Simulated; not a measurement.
# Si3N4 (P6_3/m): O_N, q = +1, part 2 of 2

Aim: the structure, spin and electronic states of O_N in Si3N4 (P6_3/m) with charge +1. The model is a cell of 126 host atoms with 1 N taken out and 1 O put in.

Plane-wave PAW DFT, PBEsol; relaxation and single points of a defect supercell at fixed charge in a uniform background.

So far: Starting point; Geometry, PBEsol.

### Step 3. Single point

Level of this step: plane-wave PAW DFT, PBEsol; single point of a charged defect supercell on the structure relaxed with PBEsol; PAW set soft_1.

Defect states can disperse in a cell of this size, so the energy is taken again at a 2×2×2 shifted mesh, on the relaxed structure. This run also reports how far each state near the gap is spread.

The sampling is now a 2×2×2 shifted mesh.

Input file qp1.point/input.yaml:

```yaml
crystal:
  checkpoint: "../qp1.relax.run"
  host: checkpoint
total_charge: 1
basis:
  ecutwfc: 420
  xc_grid: 2
hamiltonian:
  xc: pbesol
  pseudopotentials: { kind: paw, paw: { folder: soft_1 }, xc_functional: pbe }
kpoints:
  mp_grid: { grid: [2, 2, 2], shift: [0.5, 0.5, 0.5] }
scf:
  occupations: { method: fermi_dirac, width: 0.01 }
  max_iter: 80
output:
  forces: true
  eigenvalues: true
  charged_corrections:
    epsilon: [4.29, 4.29, 4.37]
    static_epsilon: [8.29, 8.29, 8.25]
    defect_position: [0.576408, 0.453208, 0.583333]
  eigenstates: { localisation: true }
  populations: true
  band_densities: [{ bands: [v1, v1] }, { bands: [c1, c1] }]
  write_density: true
  write_potential: true
  volumetric_format: npy
checkpoint:
  read: "../qp1.relax.run"
  write: "../qp1.point.run"
  compress: false
  write_wavefunctions: false
  write_every: 100000
```

Launch:

```sh
$ dft run input.yaml --threads 8 --pin off --max-ram 22609MiB --backend cpu --events-out ev --progress --plain --runs-dir out
```

Numbers of over 12 decimals in the logs are rounded to 6 here.

The log of the run:

```text
[...]
crystal.checkpoint: the structure is that of <dir>, a `relax` run, at its step 7: its result, under pbesol at a charge of 1 e; 126 atoms read, 0 with a starting moment; crystal.structure_sha256 for this input is
[...]
Crystal: 126 atoms, lattice volume = 1318.628 Å³
Basis set: ecut = 420 eV, 25805 PW (Γ), exchange–correlation on 180×180×120 points (8 copies of the dense FFT grid, shifted against one another)
Bands: 414, of which v1, the nominal top of the filled ones, is band 288 counted from 1 (287 counted from 0)
Symmetry: 1 space group operations
[...]
k-points: 4 of 8 (time reversal used)
[...]
SCF iter   4: F=-61155.071272 eV  HF=-61155.071272 eV  |F-HF|=2.25e-8  |Δ(HF+E_count)|=   5.18e-8  Δρ=1.02e-6  dr2=2.29e-8  ethr=1.74e-11  ⟨swp⟩=16.0  Hψ=11408  notcnv=0
SCF 1 converged in 4 iterations: F = -61155.071272 eV  dr2 = 2.29e-8
[...]
SCF converged after 4 iterations
Free energy (F): -61155.071272 eV
[...]
Internal energy: -61155.071272 eV  (E = F + TS)
E sigma→0 (E₀):  -61155.071272 eV
Fermi energy:    10.044042 eV
[...]
--- Forces (eV/Å), atoms counted from 1 ---
  atom   1  Si    -0.00020981     0.00202159    -0.00001214
  atom   2  Si     0.00327457    -0.00133753    -0.00144725
  [... 53 atoms left out ...]
  atom  56  Si    -0.00001144    -0.00309011    -0.00088863
  [... 2 atoms left out ...]
  atom  59  Si    -0.00122818     0.00139367    -0.00468340
  [... 2 atoms left out ...]
  atom  62  N      0.00115346    -0.00124540    -0.00116455
  [... 3 atoms left out ...]
  atom  66  N     -0.00045331     0.00178632    -0.00141255
  [... 7 atoms left out ...]
  atom  74  N      0.00010464     0.00098943     0.00134080
  [... 6 atoms left out ...]
  atom  81  N      0.00112323    -0.00046121    -0.00073988
  [... 1 atom left out ...]
  atom  83  O      0.00186145     0.00188564     0.00050450
  [... 17 atoms left out ...]
  atom 101  Si    -0.00183092     0.00094304     0.00413605
  [... 14 atoms left out ...]
  atom 116  N      0.00002730     0.00098807     0.00005863
  [... 6 atoms left out ...]
  atom 123  N      0.00137487    -0.00103421     0.00046806
  [... 3 atoms left out ...]
  max |Σ_I F_I| component: 5.32e-6 eV/Å
[...]
F Makov-Payne    = n/a  (the rows are of the electrons' constant alone; dft place-levels tells what screens the charge)
[...]
--- Band table (eV) ---
[...]
[... further k-points left out ...]
--- Löwdin populations: 126 sites ---
  site symbol       q [e]
     0     Si      2.6403
     1     Si      2.6398
  [... 53 atoms left out ...]
    55     Si      2.5977
  [... 2 atoms left out ...]
    58     Si      2.5886
  [... 2 atoms left out ...]
    61      N      5.9033
  [... 3 atoms left out ...]
    65      N      5.9015
  [... 7 atoms left out ...]
    73      N      5.8929
  [... 6 atoms left out ...]
    80      N      5.8949
  [... 1 atom left out ...]
    82      O      6.6623
  [... 17 atoms left out ...]
   100     Si      2.5886
  [... 14 atoms left out ...]
   115      N      5.8929
  [... 6 atoms left out ...]
   122      N      5.8949
  [... 3 atoms left out ...]
  spilling = 0.014031 (of n_electrons = 576.000000)
--- Band densities, each state counted as filled ---
  window                                       electrons  max residual (eV)  cut levels
  bands: [v1, v1]                               2.000000             1.9e-9           0
  bands: [c1, c1]                               2.000000             6.7e-5           0
```

It took 2 min on 8 threads of Arm Neoverse V2, shared host; peak memory 9.1 GiB; 15 min of CPU time.

Under PBEsol at a 2×2×2 shifted mesh the largest force component on this structure is 0.00 eV/Å.

States next to the filling edge at the first k-point, on the run's own zero (eigenstates.tsv). The participation number counts the atoms that a state is spread over, of 126; bands count from 0.

| spin | band | energy (eV) | occupation | participation | largest share on | share |
| --- | --- | --- | --- | --- | --- | --- |
| both | 282 | 7.615 | 2.00 | 19.6 | N19 | 0.09 |
| both | 283 | 7.663 | 2.00 | 59.1 | N22 | 0.03 |
| both | 284 | 7.714 | 2.00 | 34.8 | N104 | 0.06 |
| both | 285 | 7.827 | 2.00 | 28.3 | N106 | 0.07 |
| both | 286 | 7.847 | 2.00 | 71.2 | N105 | 0.03 |
| both | 287 | 7.915 | 2.00 | 40.4 | N63 | 0.06 |
| both | 288 | 12.087 | 0.00 | 17.6 | O83 | 0.12 |
| both | 289 | 12.664 | 0.00 | 87.5 | Si59 | 0.03 |
| both | 290 | 12.696 | 0.00 | 83.5 | Si17 | 0.04 |
| both | 291 | 12.725 | 0.00 | 104.6 | Si51 | 0.02 |
| both | 292 | 12.950 | 0.00 | 87.7 | Si56 | 0.04 |

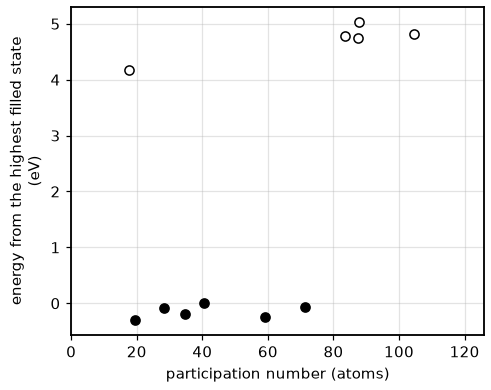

States next to the filling edge at the first k-point: energy against spread. Filled marks are occupied, open marks empty.

Under PBEsol at the first k-point of a 2×2×2 shifted mesh, the highest filled state is spread over 40 of 126 atoms, and the lowest empty one, 4.17 eV above it, is spread over 18 of 126 atoms.

Valence electrons by atom (Löwdin), nearest atoms first, with the excess over far atoms of the same element, which can also hold differences between inequivalent host sites (the log counts sites from 0):

| atom | distance from the centre (Å) | electrons | excess |
| --- | --- | --- | --- |
| O83 | 0.01 | 6.662 | - |
| Si59 | 1.80 | 2.589 | -0.051 |
| Si101 | 1.80 | 2.589 | -0.051 |
| Si56 | 1.83 | 2.598 | -0.042 |
| N62 | 2.77 | 5.903 | 0.003 |
| N81 | 2.79 | 5.895 | -0.005 |
| N74 | 2.79 | 5.893 | -0.007 |
| N123 | 2.79 | 5.895 | -0.005 |

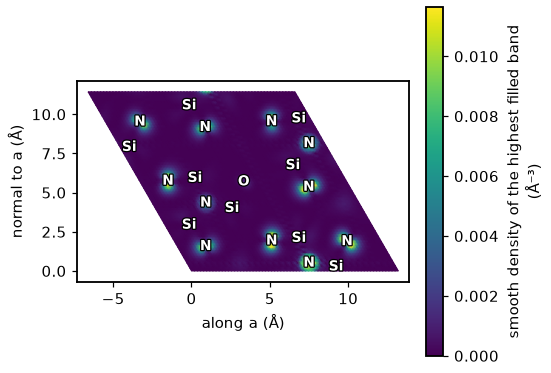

Smooth density of the highest filled band in the ab plane at fractional z = 0.583, through the centre, with atoms of Si and N and O within 0.45 Å of it.

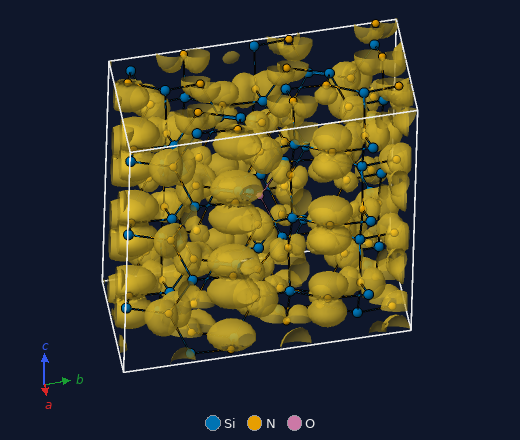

Surface of smooth density of the highest filled band = 0.0032 Å⁻³, which holds about 70 % of the integral of its size. Bonds to atoms that aren't drawn are left out.

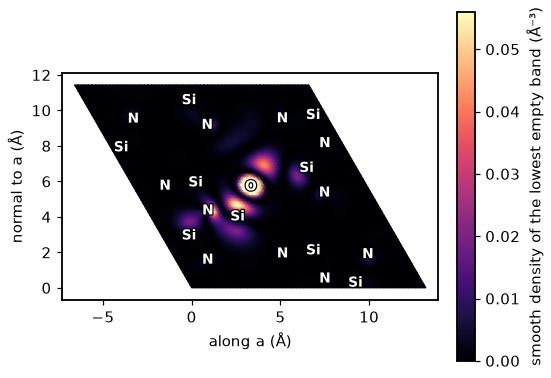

Smooth density of the lowest empty band in the ab plane at fractional z = 0.583, through the centre, with atoms of Si and N and O within 0.45 Å of it.

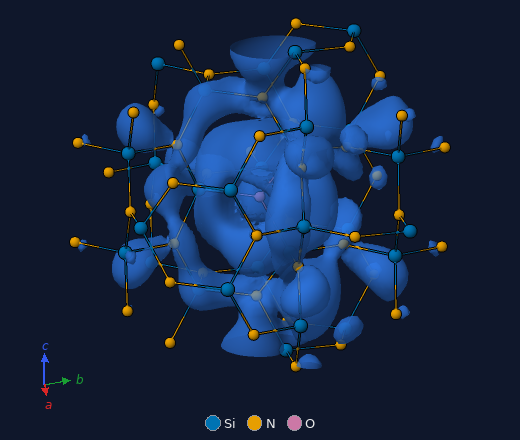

Surface of smooth density of the lowest empty band = 0.0062 Å⁻³, which holds about 70 % of the integral of its size. Atoms within 5.5 Å of the centre are drawn.

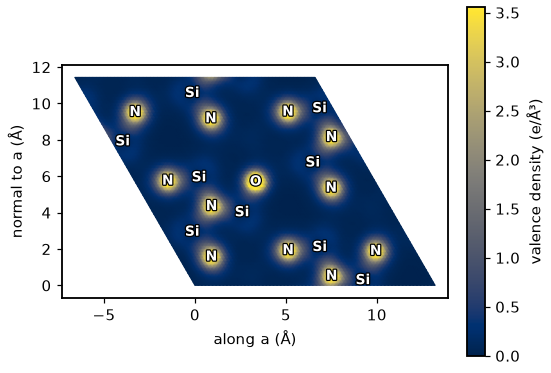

Valence density in the ab plane at fractional z = 0.583, through the centre, with atoms of Si and N and O within 0.45 Å of it. It is the smooth field of the valence electrons, not physical close to the nuclei.

From the caveats of place-levels on the PBEsol run of this state at a 2×2×2 shifted mesh, each cut to its opening words:

- charge +1: it parts from the run at its places by a charge that spreads by about 2.3 Å along one vector (1.5 Å or more is wide), by its potential at epsilon [4.29, 4.29, [...]

### Step 4. Outcome

- charge: +1
- total moment: none, the run has no spin polarisation
- energy gained in the first finished relaxation of this state as set up: 5.43 eV, from the randomly displaced start
- largest displacement from the ideal sites: 0.09 Å
- neighbours of O83: Si 1.80, Si 1.80, Si 1.84, N 2.77, N 2.79, N 2.79, N 2.79, N 2.79, N 2.83, N 2.83 Å
- move of O83 off its site: 0.01 Å
- highest filled state at the first k-point: spread over 40 of 126 atoms
- lowest empty state at the first k-point: 4.17 eV above it, spread over 18 of 126 atoms

What this shows: At charge +1 the cell relaxes by 5.43 eV from its start (a figure that depends in part on that start) in its first finished relaxation; after the last one (PBEsol) atoms stand up to 0.09 Å from the ideal sites; at the first k-point the highest filled state is spread over 40 of 126 atoms and the lowest empty one lies 4.17 eV above it. place-levels (PBEsol) holds charge +1 at 0 μB, and puts (+1/0) at 3.50 eV (no change of the lowest state) above the valence top, with a gap of 4.19 eV. The energy fell by 5.432 eV from the randomly displaced start; against the sites as typed, Si56 ends farthest off, by 0.09 Å, once the mean shift is taken out. Against a neutral run at the same places, place-levels reads the difference in charge as wide (2.30 Å where it is widest against the cell, wide from 1.51 Å); the carrier so read can be that of either run. Keep in mind: the images are only 8.7 Å apart; PBEsol makes the gap too small and tends to spread out bound carriers.

[Logs are printed without paths, hosts, clocks, repeated set-up lines and the standing remarks that a program may print on its own settings, such as how far it seeks lower states.]

[Hosts, paths, dates, database ids (printed as entryN), source tags and the programs' standing remarks are cut or masked in the printed files.]

[A defect's name tells the site on which it was built; relaxed atoms can leave that site.]

[For some hosts the program warned that the k-mesh of the response run may be too coarse for force constants and the static dielectric constant; such warnings are not shown here.]
